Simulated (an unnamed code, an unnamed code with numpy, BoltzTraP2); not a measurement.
# CrO3: electron mobility, acoustic against temperature, fitted and tested on a withheld row

System: CrO3, 1 Cr and 3 O in the cell, space group Amm2. Cell as run: a = 3.057, b = 4.671, c = 4.671 Å, angles 100.1, 90.0, 90.0°, 4 atoms. From the study “What limits the mobility in CrO3”.

Method: DFT PBEsol, scalar-relativistic, plane waves, PAW (unnamed code). Settings shared by all rows: cutoff 420 eV. The relaxation-time mobilities include in-scattering, computed again from the inputs after a first pass without it. The continuum model cannot tell whether a carrier traps itself on a few atoms, as holes do in many halides and oxides. Two models stand side by side: the polaron model dresses the carrier and counts polar modes alone, while the relaxation-time model keeps the bare mass and adds acoustic and impurity scattering, so their mobilities need not agree. Hellwarth's formula also reads low where kT is well under the phonon energy, by about 3kT/2ħω. These are closed-form models on parabolic, isotropic bands, good for trends.

Models at n = N_ionised = 1e16 cm^-3; no intervalley or optical deformation scattering.

The table, with one value held back:

```
temperature (K)  electron mobility, acoustic (cm²/Vs)
            100                                 14600
            150                                  7970
            200                                  5170
            300                                  2820
            400                                  1830
            500                                     ?
            700                                   790
```

Choose a law, fit it, and give the withheld electron mobility, acoustic (temperature = 500 K).

**Law.** Phonon-limited mobilities often follow a power of the temperature over a limited range, a straight line of ln μ against ln T. Only rows from 200 K up are used. In symbols, ln μ = c0 + c1 ln T, with electron mobility, acoustic in cm²/Vs.

**Fit.** Least squares on 4 rows: the means are 5.88617 for ln T and 7.6698 for ln μ; the sums about the means are Sxx = 0.832076 and Sxy = -1.24797. So c1 = Sxy/Sxx = -1.4998 and c0 = 7.6698 − c1 × 5.88617 = 16.498.

```
temperature (K)    ln T    ln μ  computed     fit  computed − fit
            200  5.2983  8.5506      5170  5175.1            -5.1
            300  5.7038  7.9445      2820  2817.0             3.0
            400  5.9915  7.5121      1830  1829.8             0.2
            700  6.5511  6.6720       790   790.5            -0.5
```

The exponent is c1 = -1.5, so μ goes as T^-1.5 over this range. This recovers the T^(−3/2) law that the deformation-potential formula has built in.

**Prediction.** At temperature = 500 K, ln T = 6.2146, the fit gives ln μ = 7.1773, so the law predicts 1309.4 cm²/Vs. The computed value is 1310 cm²/Vs, within one unit of its last digit of the prediction. The row lies between fitted rows, so this is an interpolation.

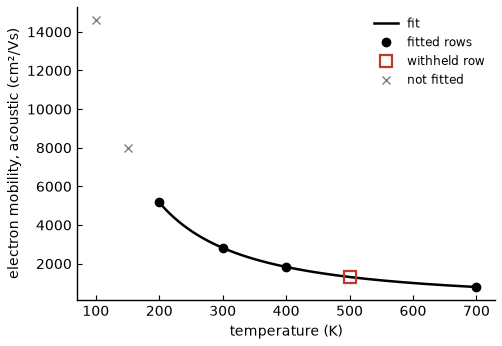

The rows, the fitted law and the withheld row.

Wall times in the study that this comes from, which may hold more runs than are used here (PBEsol, CrO3, 4 atoms), all on 2 threads of Intel Xeon 6975P-C (Granite Rapids), shared host:

| program | run | k-mesh | cutoff | dense mesh | runs | wall time |
| --- | --- | --- | --- | --- | --- | --- |
| unnamed code | SCF | 6×4×4 | 420 eV | – | 1 | 1 s |
| unnamed code | cell relaxation | 6×6×6 | 420 eV | – | 1 | 9 s |
| unnamed code | cell relaxation | 10×6×6 | 420 eV | – | 2 | 46 s to 2.1 min each |
| unnamed code | SCF, dense-mesh levels and bands, from a saved state | 10×6×6 | 420 eV | 16×12×12 | 1 | 12 s |
| unnamed code | SCF and states at listed k-points, from a saved state | 10×6×6 | 420 eV | – | 3 | 2.6 to 4.7 s each |
| BoltzTraP2 | BoltzTraP2 interpolation and integration | – | – | 16×12×12 | 2 | 3.2 to 3.6 s each |
| unnamed code | relaxation of atoms and states at listed k-points | 8×6×6 | 420 eV | – | 8 | 9.1 to 17 s each |
| unnamed code | SCF | 8×6×6 | 420 eV | – | 1 | 5 s |
| unnamed code | DFPT phonons | 10×6×6 | 420 eV | – | 1 | 87 s |
| unnamed code | SCF | 10×6×6 | 1278.9 eV | – | 1 | 13 s |
| unnamed code | SCF, dense-mesh levels and bands, from a saved state | 10×6×6 | 1278.9 eV | 16×12×12 | 1 | 57 s |
| unnamed code | SCF and states at listed k-points, from a saved state | 10×6×6 | 1278.9 eV | – | 3 | 12 to 23 s each |

[Launcher and loader lines and one remark on files are left out of these logs.]

[Logs are printed without paths, hosts, clocks, repeated set-up lines and the standing remarks that a program may print on its own settings, such as how far it seeks lower states.]

[Hosts, paths, dates, database ids (printed as entryN), source tags and the programs' standing remarks are cut or masked in the printed files.]
